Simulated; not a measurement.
**Single-point calculation, with input and output: MoS2**

MoS2 (6 atoms in the cell), computed with DFT, PBE, plane waves, PAW, no spin polarisation.

The structure derives from a Materials Project entry.

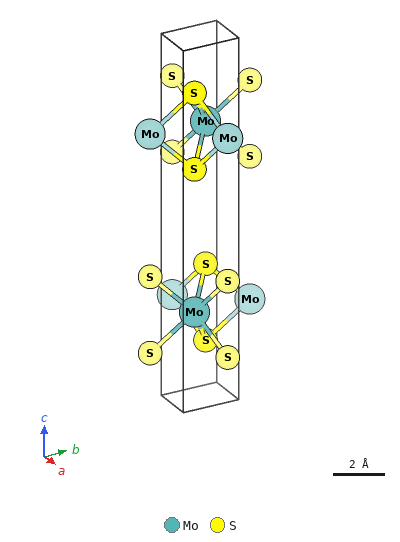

Figure 1. The structure (ball-and-stick view of the cell of the calculation, seen slightly off an axis; neighbours outside the cell are drawn fainter). Near neighbours in the crystal (not all of them lie inside the picture): Mo has 6 S at 2.41 Å; S has 3 Mo at 2.41 Å.

Input
```yaml
crystal:
  lattice:
    - [3.1850687533, 2.9e-09, 0.0]
    - [-1.5925343791, 2.7583504517, 0.0]
    - [0.0, 0.0, 14.8079795476]
  atoms:
    - { symbol: Mo, position: [0.6666666667, 0.3333333333, 0.25] }
    - { symbol: Mo, position: [0.3333333333, 0.6666666667, 0.75] }
    - { symbol: S, position: [0.6666666667, 0.3333333333, 0.6444802404] }
    - { symbol: S, position: [0.3333333333, 0.6666666667, 0.3555197596] }
    - { symbol: S, position: [0.6666666667, 0.3333333333, 0.8555197596] }
    - { symbol: S, position: [0.3333333333, 0.6666666667, 0.1444802404] }
basis:
  ecutwfc: 420
kpoints:
  mp_grid: { grid: [8, 8, 1] }
hamiltonian:
  xc: pbe
scf:
  occupations: { method: gaussian, width: 0.02 }
output:
  forces: true
  eigenvalues: true
  stress: true
```

Launch command:
```bash
dft run input.yaml --threads 4 --pin off --max-ram 8192MiB --backend cpu --events-out ev --progress --plain --runs-dir out
```

The program's output
```
Engine: dft, x86_64-unknown-linux-gnu
Pseudopotentials: kind: paw
Pseudopotential: Mo, paw, valence charge 14, recommended cutoff 420 eV (normal), Mo.paw
Pseudopotential: S, paw, valence charge 6, recommended cutoff 420 eV (normal), S.paw
Functional definition: PBE
  parameter kappa = 0.804
  parameter beta = 0.06672455060314922
  exchange = pbe_x(kappa = kappa, mu = beta*pi^2/3)
  correlation = pbe_c(beta = beta)
Crystal: 6 atoms, lattice volume = 130.096 Å³
Basis set: ecut = 420 eV, 2581 PW (Γ), exchange–correlation on 48×48×200 points (8 copies of the dense FFT grid, shifted against one another)
Bands: 32, of which v1, the nominal top of the filled ones, is band 26 counted from 1 (25 counted from 0)
Symmetry: 24 space group operations
Space group: P63/mmc (ITA 194), of the structure as read, at distance tolerance 5.1e-5 Å
k-points: 10 of 64
Non-local potential: Mo, projectors of the file, l = 0: 3, l = 1: 2, l = 2: 2, l = 3: 1
Non-local potential: S, projectors of the file, l = 0: 2, l = 1: 2, l = 2: 2
PAW form: soft (Blöchl's): semilocal exchange-correlation on the pseudo side does not see the compensation charge
PAW one-centre angular grid: Mo, 590 points (default); XC on 64 Gauss nodes
PAW one-centre angular grid: S, 110 points (default); XC on 64 Gauss nodes
Initial density: superposition of atomic densities (neutral atoms: chi_scale 0, normalization atom), corrected by the library's trained network
Initial wavefunctions: pseudopotential atomic-orbital guess
Functional: x = pbe(κ = 0.804, μ = 0.2195149727645171), c = pbe(β = 0.06672455060314922)
SCF iter   1: F=—  HF=-13525.626146 eV  |F-HF|=—  |Δ(HF+E_count)|=         —  Δρ=4.98e-3  dr2=1.36e-2  ethr=1.77e-3  ⟨swp⟩=8.4  Hψ=1628  notcnv=0
preconditioner: auto → Resta (q_TF=auto, 2.342 Å⁻¹)  ε∞=7.5  [insulator: Δε(μ)=1.604 eV  Ē_g=7.649 eV  σ=0.020 eV  W_gap=1.00  n_scr=28 (ndim 8)  ℏωp=19.5 eV  f_vac=0.186  D(μ)=0.00/eV (n_scr^D=0)  ε∞_Penn≈7.5]
SCF iter   2: F=—  HF=-13525.634125 eV  |F-HF|=—  |Δ(HF+E_count)|=   7.98e-3  Δρ=2.81e-3  dr2=3.16e-3  ethr=2.62e-5  ⟨swp⟩=2.9  Hψ=667  notcnv=0  defer=17
SCF iter   3: F=—  HF=-13525.638712 eV  |F-HF|=—  |Δ(HF+E_count)|=   4.59e-3  Δρ=1.12e-3  dr2=1.55e-3  ethr=6.08e-6  ⟨swp⟩=2.0  Hψ=480  notcnv=0  defer=17
SCF iter   4: F=—  HF=-13525.639325 eV  |F-HF|=—  |Δ(HF+E_count)|=   6.13e-4  Δρ=1.29e-4  dr2=4.57e-5  ethr=2.98e-6  ⟨swp⟩=2.0  Hψ=446  notcnv=0  defer=17
SCF iter   5: F=—  HF=-13525.639276 eV  |F-HF|=—  |Δ(HF+E_count)|=   4.94e-5  Δρ=5.75e-5  dr2=1.25e-5  ethr=8.78e-8  ⟨swp⟩=2.0  Hψ=483  notcnv=0  defer=17
SCF iter   6: F=—  HF=-13525.639277 eV  |F-HF|=—  |Δ(HF+E_count)|=   1.56e-6  Δρ=1.34e-5  dr2=4.37e-7  ethr=2.41e-8  ⟨swp⟩=2.0  Hψ=422  notcnv=0  defer=17
SCF iter   7: F=-13525.639278 eV  HF=-13525.639278 eV  |F-HF|=4.78e-8  |Δ(HF+E_count)|=   4.80e-7  Δρ=4.53e-6  dr2=3.43e-8  ethr=1.92e-10  ⟨swp⟩=9.5  Hψ=1489  notcnv=0
SCF 1 converged in 7 iterations: F = -13525.639278 eV  dr2 = 3.43e-8
  greatest PAW one-centre occupation: 0.998 electrons in one spin orbital (limit 2), on the Mo atom at site 1 (counted from 0), in its partial waves of l = 0
```

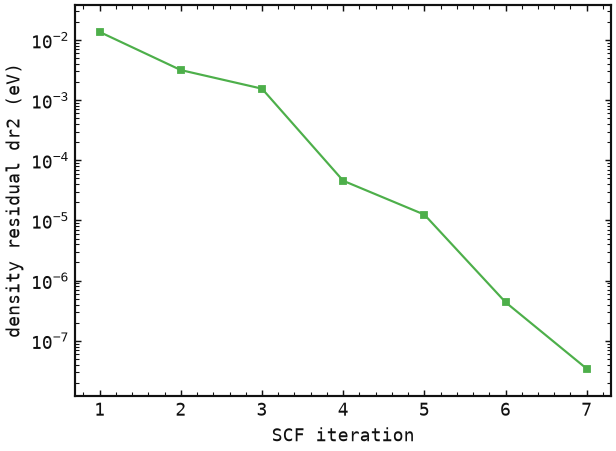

Figure 2. Convergence of the self-consistent field: density residual dr2 against the SCF iteration. The residual falls at every step.

```
SCF converged after 7 iterations
Free energy (F): -13525.639278 eV
Harris-Foulkes:  -13525.639278 eV  (|F-HF|=4.78e-8)
Internal energy: -13525.639278 eV  (E = F + TS)
E sigma→0 (E₀):  -13525.639278 eV
Fermi energy:    8.402352 eV
--- Per-component energies (eV) ---
  E_band       = -459.248654
  E_kinetic    = 1309.814265
  E_local      = -5820.328328  (includes V_loc(G=0)·N_el)
  E_nonlocal   = 398.125525
  E_hartree    = 2384.199516
  E_xc         = -756.102799
  E_vxc        = -808.729538  (∫ρ·V_xc dr)
  E_paw        = -8802.940694  (= ΣΔE_a)
  E_vpaw       = -306.535047  (= ΣTr[D̂ρ^β])
  E_aug_tail   = 0.000085  (compensation charges beyond the density's cutoff)
  E_ewald      = -2238.406848
  E_smearing   = -0.000000  (= −TS)
  E_closure    = -0.000000  (closes the sum)
  Σ components = -13525.639278   (vs F -13525.639278, Δ=0.00e0)
--- Forces (eV/Å), atoms counted from 1 ---
  atom   1  Mo     0.00000000     0.00000000     0.00000000
  atom   2  Mo    -0.00000000    -0.00000000     0.00000000
  atom   3  S      0.00000000    -0.00000000    -0.00117727
  atom   4  S     -0.00000000     0.00000000     0.00117727
  atom   5  S      0.00000000    -0.00000000     0.00117727
  atom   6  S     -0.00000000     0.00000000    -0.00117727
  max |Σ_I F_I| component: 1.16e-17 eV/Å
--- Stress (GPa, compression-positive) ---
       -0.002453      -0.000000       0.000000
        0.000000      -0.002453       0.000000
        0.000000       0.000000       0.044654
  P = ⅓ Tr σ = 0.0132 GPa (0.132 kbar)
--- Band table (eV; the first three rows and the last of 10) ---
  k-point 0: bands = ["-53.4901", "-53.4901", "-27.6247", "-27.6247", "-27.4205", "-27.4205", "-27.4204", "-27.4204", "-6.7027", "-6.6828", "-5.4064", "-5.3699", "1.7061", "1.8748", "4.7746", "4.7746", "4.7752", "4.7752", "5.3372", "5.8777", "5.8777", "5.8798", "5.8798", "5.9213", "7.1981", "7.5924", "10.1360", "10.1360", "10.1378", "10.1378", "10.3797", "10.3797"]
  k-point 1: bands = ["-53.4847", "-53.4847", "-27.6139", "-27.6139", "-27.4756", "-27.4756", "-27.4330", "-27.4330", "-6.4770", "-6.4574", "-5.3124", "-5.2787", "1.9574", "2.1233", "4.3025", "4.3053", "4.6864", "4.9115", "5.0089", "5.0102", "5.5397", "5.5424", "6.1834", "6.4742", "7.1213", "7.3756", "9.7954", "9.9055", "9.9757", "9.9851", "10.1381", "10.1526"]
  k-point 2: bands = ["-53.4716", "-53.4716", "-27.6069", "-27.6069", "-27.5877", "-27.5877", "-27.4632", "-27.4632", "-5.8815", "-5.8638", "-5.0659", "-5.0400", "2.3513", "2.4660", "3.5601", "3.6069", "3.7718", "3.8789", "4.9028", "4.9065", "5.5939", "5.5977", "5.9613", "6.1778", "6.6429", "6.6933", "9.3974", "9.7261", "9.7322", "9.7420", "10.1698", "10.4049"]
  k-point 9: bands = ["-53.4492", "-53.4492", "-27.7249", "-27.7249", "-27.6179", "-27.6179", "-27.5428", "-27.5427", "-4.6208", "-4.6175", "-4.5186", "-4.5153", "2.0952", "2.1066", "2.4495", "2.4665", "3.4847", "3.5228", "4.1610", "4.1818", "4.3779", "4.4329", "5.3477", "5.3905", "7.2244", "7.2466", "9.2127", "9.2218", "10.4517", "10.6299", "10.7238", "10.7415"]
```

Results in brief

```tsv
quantity	value
outcome	converged
space group (tolerance 0.01 Å)	P6₃/mmc (194)
electrons treated	52
free energy	−13525.6393 eV
Fermi energy	8.402 eV
gap on the k-point mesh	1.62 eV
pressure	0.01 GPa
largest force (length of the vector)	0.001 eV/Å
hardware	4 threads of Intel Xeon (Granite Rapids), 192 GiB of memory available, shared host
peak memory	0.47 GiB
```

Notes

Settings chosen away from the usual ones: kpoints.mp_grid.grid set to [8, 8, 1] (from [12, 12, 2]). These settings are looser than, or depart from, a standard set-up, so the numbers are not reference values for this system.

Cost: the run behind this (6 atoms in its input) took 0.5 s (wall time) on 4 threads of Intel Xeon 6975P-C (Granite Rapids). The machine was shared with other jobs. The program was a development build.
